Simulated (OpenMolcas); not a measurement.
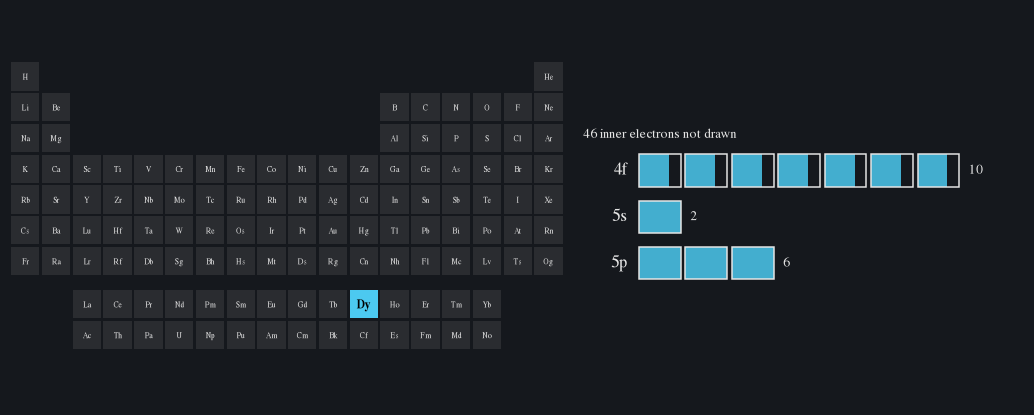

*Left, the place of dysprosium in the periodic table; right, the outer shells of the leading configuration of the lowest level: a box for each of the 2l + 1 orbitals, shaded by the share of the shell that is filled, with the electron count at the right.*

Run report: Dy²⁺, multiconfigurational calculation (part 1 of 2)

- system: Dy²⁺, among 6 point charges of −1.5 e at 2.65 Å, tetragonal octahedron (D4h), axial distortion 0.9, whose field is part of the energies.
- method: state-averaged CASSCF, active space 10 electrons in the shell 4f, basis ANO-RCC-VDZP, DKH2 scalar Hamiltonian, spin-orbit coupling by RASSI with atomic mean-field integrals (OpenMolcas)

## Input
```
&GATEWAY
Coord
1

Dy 0.0 0.0 0.0
Basis=ANO-RCC-VDZP
Group=XYZ
NoMove
AngMom=0.0 0.0 0.0
AMFI
XField
3 Angstrom 0
2.650000 0.000000 0.000000 -1.500000
0.000000 2.650000 0.000000 -1.500000
0.000000 0.000000 2.385000 -1.500000
&SEWARD
&RASSCF
FileOrb=start.orb
Symmetry=1
Spin=5
nActEl=10 0 0
Inactive=15 12
Ras2=0 7
CIRoot=35 35 1
SDav=35
CIMx=300
Iter=120 100
PrWF=0.3
OrbListing=Nothing
MaxOrb=0
>>> COPY $Project.JobIph JOB001
&RASSCF
FileOrb=start.orb
Symmetry=1
Spin=3
nActEl=10 0 0
Inactive=15 12
Ras2=0 7
CIRoot=162 162 1
SDav=210
CIMx=300
Iter=120 100
PrWF=0.3
OrbListing=Nothing
MaxOrb=0
CIOnly
>>> COPY $Project.JobIph JOB002
&RASSCF
FileOrb=start.orb
Symmetry=1
Spin=1
nActEl=10 0 0
Inactive=15 12
Ras2=0 7
CIRoot=162 162 1
SDav=196
CIMx=300
Iter=120 100
PrWF=0.3
OrbListing=Nothing
MaxOrb=0
CIOnly
>>> COPY $Project.JobIph JOB003
&RASSI
NrOfJobIphs=3 32 106 31
1 2 3 4 5 6 7 8 9 10 11 12 13 14 15 16 17 18 19 20 21 22 23 24 25 26 27
28 29 30 31 32
1 2 3 4 5 6 7 8 9 10 11 12 13 14 15 16 17 18 19 20 21 22 23 24 25 26 27
28 29 30 31 32 33 34 35 36 37 38 39 40 41 42 43 44 45 46 47 48 49 50 51
52 53 54 55 56 57 58 59 60 61 62 63 64 65 66 67 68 69 70 71 72 73 74 75
76 77 78 79 80 81 82 83 84 85 86 87 88 89 90 91 92 93 94 95 96 97 98 99
100 101 102 103 104 105 106
1 2 3 4 5 6 7 8 9 10 11 12 13 14 15 16 17 18 19 20 21 22 23 24 25 26 27
28 29 30 31
IphNames
JOB001
JOB002
JOB003
EJob
SpinOrbit
DIPRint=1.0
SOCoupling=1000.0
Subsets=2
Property=9
'ANGMOM' 1 'ANGMOM' 2 'ANGMOM' 3 'MLTPL  1' 1 'MLTPL  1' 2 'MLTPL  1' 3
'AMFI' 1 'AMFI' 2 'AMFI' 3
SOProperty=3
'ANGMOM' 1 'ANGMOM' 2 'ANGMOM' 3
```

The file start.orb holds starting orbitals from an earlier step. A driver script formed the levels outside the program, from RASSI's spin-orbit matrix and the active-space energies, averaged over the components of each term or state.

Hardware: 1 thread of Arm Neoverse V1, 24 GiB of memory available, shared host.

Command:
```bash
OMP_NUM_THREADS=1 MOLCAS_MEM=2252 MOLCAS_PROJECT=a pymolcas a.inp > a.log  # once for each step of the input, in one work folder
```

## Log (extracts)
```
--- SEWARD ---
Basis set label: DY.ANO-RCC...7S6P4D2F1G.

      Electronic valence basis set:
      ------------------
      Associated Effective Charge  66.000000 au
      Associated Actual Charge     66.000000 au
      Nuclear Model: Point charge

      Shell  nPrim  nBasis  Cartesian Spherical Contaminant
         s      25       7        X
         p      22       6        X
         d      15       4                 X
         f      11       2                 X
         g       4       1                 X
                  Relativistic Douglas-Kroll-Hess integrals:
                    - DKH order of Hamiltonian: 2
                    - DKH order of Properties : 0
                  Atomic mean-field integrals
--- RASSCF ---
Wave function specifications:
      -----------------------------

      Number of closed shell electrons          54
      Number of electrons in active shells      10
      Max number of holes in RAS1 space          0
      Max nr of electrons in RAS3 space          0
      Number of inactive orbitals               27
      Number of active orbitals                  7
      Number of secondary orbitals              34
      Spin quantum number                      2.0
      State symmetry                             1
Orbital specifications:
      -----------------------

      Symmetry species                           1   2
                                                ag  au
      Frozen orbitals                            0   0
      Inactive orbitals                         15  12
      Active orbitals                            0   7
      RAS1 orbitals                              0   0
      RAS2 orbitals                              0   7
      RAS3 orbitals                              0   0
      Secondary orbitals                        21  13
      Deleted orbitals                           0   0
      Number of basis functions                 36  32
      Number of CSFs                            35
      Number of root(s) required                35
      Iter CI   SX   CI       RASSCF       Energy    max ROT     max BLB   max BLB  Level Ln srch  Step   QN
          iter iter root      energy       change     param      element    value   shift minimum  type update
 Nr of preliminary CI iterations:   1
      Total energies have been shifted. Add               -12000.00 au
        1   1   11    0  -149.41018243    0.00E+00  -3.12E-02   14  27 2 -1.15E-01*  0.05   0.00    SX    NO
        2   1   10    0  -149.40633228    3.85E-03* -3.54E-02   16  29 2  1.35E-01*  0.00   0.00    SX    NO
        3   1   11    0  -149.39511728    1.12E-02* -4.40E-02   14  27 2 -1.66E-01*  0.10   0.00    SX    NO
        4   1   10    0  -149.37996632    1.52E-02* -5.29E-02   14  27 2  2.06E-01*  0.00   0.00    SX    NO
        5   1   11    0  -149.35978648    2.02E-02*  3.45E-02   14  27 2 -2.40E-01*  0.17   0.45    SX   YES
        6   1   10    0  -149.42400663   -6.42E-02*  6.08E-03   13  26 2  4.71E-02*  0.00   0.84    QN   YES
        7   1   10    0  -149.42646531   -2.46E-03* -1.06E-03   14  27 2 -4.31E-03*  0.00   0.92    QN   YES
        8   1    8    0  -149.42648920   -2.39E-05*  2.31E-04   16  25 2 -1.62E-04*  0.00   0.99    QN   YES
        9   1    7    0  -149.42648929   -8.45E-08* -4.26E-05   16  25 2  2.63E-05   0.00   0.87    QN   YES
       10   1    5    0  -149.42648929   -3.81E-09   1.65E-06    7  23 2 -3.29E-06   0.00   1.02    QN   YES
      Convergence after 10 iterations
       11   1    5    0  -149.42648929   -1.46E-11   1.65E-06   12  25 1  3.32E-07   0.00   1.02    QN   YES
      Natural orbitals and occupation numbers for root  1
      sym 2:   1.505634   1.502045   1.494366   1.000003   1.494366   1.497952   1.505634
      Natural orbitals and occupation numbers for root  2
      sym 2:   1.506155   1.500713   1.493845   1.000001   1.493845   1.499287   1.506155
      Natural orbitals and occupation numbers for root  3
      sym 2:   1.133279   1.696458   1.169878   1.772028   1.236080   1.241250   1.751026
::    RASSCF root number  1 Total energy: -12149.50262550
::    RASSCF root number  2 Total energy: -12149.50262540
::    RASSCF root number  3 Total energy: -12149.50130189
::    RASSCF root number  4 Total energy: -12149.50130189
::    RASSCF root number  5 Total energy: -12149.50128881
::    RASSCF root number  6 Total energy: -12149.50121839
::    RASSCF root number  7 Total energy: -12149.50119247
::    RASSCF root number  8 Total energy: -12149.50119247
::    RASSCF root number  9 Total energy: -12149.50093883
::    RASSCF root number 10 Total energy: -12149.50070650
::    RASSCF root number 11 Total energy: -12149.50069197
::    RASSCF root number 12 Total energy: -12149.50069197
::    RASSCF root number 13 Total energy: -12149.50067896
::    RASSCF root number 14 Total energy: -12149.42793386
::    RASSCF root number 15 Total energy: -12149.42727860
::    RASSCF root number 16 Total energy: -12149.42727860
::    RASSCF root number 17 Total energy: -12149.42656049
::    RASSCF root number 18 Total energy: -12149.42632568
::    RASSCF root number 19 Total energy: -12149.42591005
::    RASSCF root number 20 Total energy: -12149.42563564
::    RASSCF root number 21 Total energy: -12149.42563564
::    RASSCF root number 22 Total energy: -12149.38488735
::    RASSCF root number 23 Total energy: -12149.38465950
::    RASSCF root number 24 Total energy: -12149.38465950
::    RASSCF root number 25 Total energy: -12149.38384457
::    RASSCF root number 26 Total energy: -12149.38346654
::    RASSCF root number 27 Total energy: -12149.38324936
::    RASSCF root number 28 Total energy: -12149.38324936
::    RASSCF root number 29 Total energy: -12149.38295089
::    RASSCF root number 30 Total energy: -12149.38243703
--- RASSCF ---
Wave function specifications:
      -----------------------------

      Number of closed shell electrons          54
      Number of electrons in active shells      10
      Max number of holes in RAS1 space          0
      Max nr of electrons in RAS3 space          0
      Number of inactive orbitals               27
      Number of active orbitals                  7
      Number of secondary orbitals              34
      Spin quantum number                      1.0
      State symmetry                             1
Orbital specifications:
      -----------------------

      Symmetry species                           1   2
                                                ag  au
      Frozen orbitals                            0   0
      Inactive orbitals                         15  12
      Active orbitals                            0   7
      RAS1 orbitals                              0   0
      RAS2 orbitals                              0   7
      RAS3 orbitals                              0   0
      Secondary orbitals                        21  13
      Deleted orbitals                           0   0
      Number of basis functions                 36  32
      Number of CSFs                           210
      Number of root(s) required               162
      Iter CI   SX   CI       RASSCF       Energy    max ROT     max BLB   max BLB  Level Ln srch  Step   QN
          iter iter root      energy       change     param      element    value   shift minimum  type update
 Nr of preliminary CI iterations:   1
        1   1    0    0-12149.32533323    0.00E+00   0.00E+00   19  32 2 -9.66E-03*  0.00   0.00    SX    NO
      Natural orbitals and occupation numbers for root  1
      sym 2:   1.450362   1.438584   1.405715   1.411854   1.405715   1.437409   1.450362
      Natural orbitals and occupation numbers for root  2
      sym 2:   1.469258   1.456798   1.396872   1.432836   1.413669   1.395483   1.435084
      Natural orbitals and occupation numbers for root  3
      sym 2:   1.435084   1.432836   1.413669   1.395483   1.396872   1.456798   1.469258
::    RASSCF root number  1 Total energy: -12149.41281077
::    RASSCF root number  2 Total energy: -12149.41279860
::    RASSCF root number  3 Total energy: -12149.41279860
::    RASSCF root number  4 Total energy: -12149.41278330
::    RASSCF root number  5 Total energy: -12149.41264840
::    RASSCF root number  6 Total energy: -12149.41261630
::    RASSCF root number  7 Total energy: -12149.41261630
::    RASSCF root number  8 Total energy: -12149.41256160
::    RASSCF root number  9 Total energy: -12149.41254719
::    RASSCF root number 10 Total energy: -12149.41254719
::    RASSCF root number 11 Total energy: -12149.41253877
::    RASSCF root number 12 Total energy: -12149.41249220
::    RASSCF root number 13 Total energy: -12149.41249220
::    RASSCF root number 14 Total energy: -12149.41246843
::    RASSCF root number 15 Total energy: -12149.41246713
::    RASSCF root number 16 Total energy: -12149.38916048
::    RASSCF root number 17 Total energy: -12149.38916048
::    RASSCF root number 18 Total energy: -12149.38817572
::    RASSCF root number 19 Total energy: -12149.38812915
::    RASSCF root number 20 Total energy: -12149.38775322
::    RASSCF root number 21 Total energy: -12149.38775322
::    RASSCF root number 22 Total energy: -12149.38770851
::    RASSCF root number 23 Total energy: -12149.38747877
::    RASSCF root number 24 Total energy: -12149.38733496
::    RASSCF root number 25 Total energy: -12149.38733496
::    RASSCF root number 26 Total energy: -12149.38725921
::    RASSCF root number 27 Total energy: -12149.37869258
::    RASSCF root number 28 Total energy: -12149.37867361
::    RASSCF root number 29 Total energy: -12149.37858846
::    RASSCF root number 30 Total energy: -12149.37858846
--- RASSCF ---
Wave function specifications:
      -----------------------------

      Number of closed shell electrons          54
      Number of electrons in active shells      10
      Max number of holes in RAS1 space          0
      Max nr of electrons in RAS3 space          0
      Number of inactive orbitals               27
      Number of active orbitals                  7
      Number of secondary orbitals              34
      Spin quantum number                      0.0
      State symmetry                             1
Orbital specifications:
      -----------------------

      Symmetry species                           1   2
                                                ag  au
      Frozen orbitals                            0   0
      Inactive orbitals                         15  12
      Active orbitals                            0   7
      RAS1 orbitals                              0   0
      RAS2 orbitals                              0   7
      RAS3 orbitals                              0   0
      Secondary orbitals                        21  13
      Deleted orbitals                           0   0
      Number of basis functions                 36  32
      Number of CSFs                           196
      Number of root(s) required               162
      Iter CI   SX   CI       RASSCF       Energy    max ROT     max BLB   max BLB  Level Ln srch  Step   QN
          iter iter root      energy       change     param      element    value   shift minimum  type update
 Nr of preliminary CI iterations:   1
        1   1    0    0-12149.25024019    0.00E+00   0.00E+00   19  32 2 -1.65E-02*  0.00   0.00    SX    NO
      Natural orbitals and occupation numbers for root  1
      sym 2:   1.595399   1.532776   1.532776   1.046599   1.321925   1.375126   1.595399
      Natural orbitals and occupation numbers for root  2
      sym 2:   1.704933   1.302283   1.284039   1.135486   1.555908   1.488910   1.528441
      Natural orbitals and occupation numbers for root  3
      sym 2:   1.704933   1.488910   1.555908   1.135486   1.284039   1.302283   1.528441
::    RASSCF root number  1 Total energy: -12149.35913804
::    RASSCF root number  2 Total energy: -12149.35911507
::    RASSCF root number  3 Total energy: -12149.35911507
::    RASSCF root number  4 Total energy: -12149.35908563
::    RASSCF root number  5 Total energy: -12149.35884584
::    RASSCF root number  6 Total energy: -12149.35877722
::    RASSCF root number  7 Total energy: -12149.35877722
::    RASSCF root number  8 Total energy: -12149.35864262
::    RASSCF root number  9 Total energy: -12149.35862676
::    RASSCF root number 10 Total energy: -12149.35845152
::    RASSCF root number 11 Total energy: -12149.35845152
::    RASSCF root number 12 Total energy: -12149.35817534
::    RASSCF root number 13 Total energy: -12149.35817527
::    RASSCF root number 14 Total energy: -12149.35767335
::    RASSCF root number 15 Total energy: -12149.35767335
::    RASSCF root number 16 Total energy: -12149.35678299
::    RASSCF root number 17 Total energy: -12149.35678299
::    RASSCF root number 18 Total energy: -12149.34263692
::    RASSCF root number 19 Total energy: -12149.34254850
::    RASSCF root number 20 Total energy: -12149.34254850
::    RASSCF root number 21 Total energy: -12149.34179743
::    RASSCF root number 22 Total energy: -12149.34137938
::    RASSCF root number 23 Total energy: -12149.33161430
::    RASSCF root number 24 Total energy: -12149.33155400
::    RASSCF root number 25 Total energy: -12149.32963419
::    RASSCF root number 26 Total energy: -12149.32963419
::    RASSCF root number 27 Total energy: -12149.32947813
::    RASSCF root number 28 Total energy: -12149.32923175
::    RASSCF root number 29 Total energy: -12149.32884974
::    RASSCF root number 30 Total energy: -12149.32884974
```

(Continued in part 2.) Outcome of the run: converged.

Timing: the OpenMolcas run behind this took 67 s of wall time on one thread of Arm Neoverse V1. The machine was shared, so the time is rough.
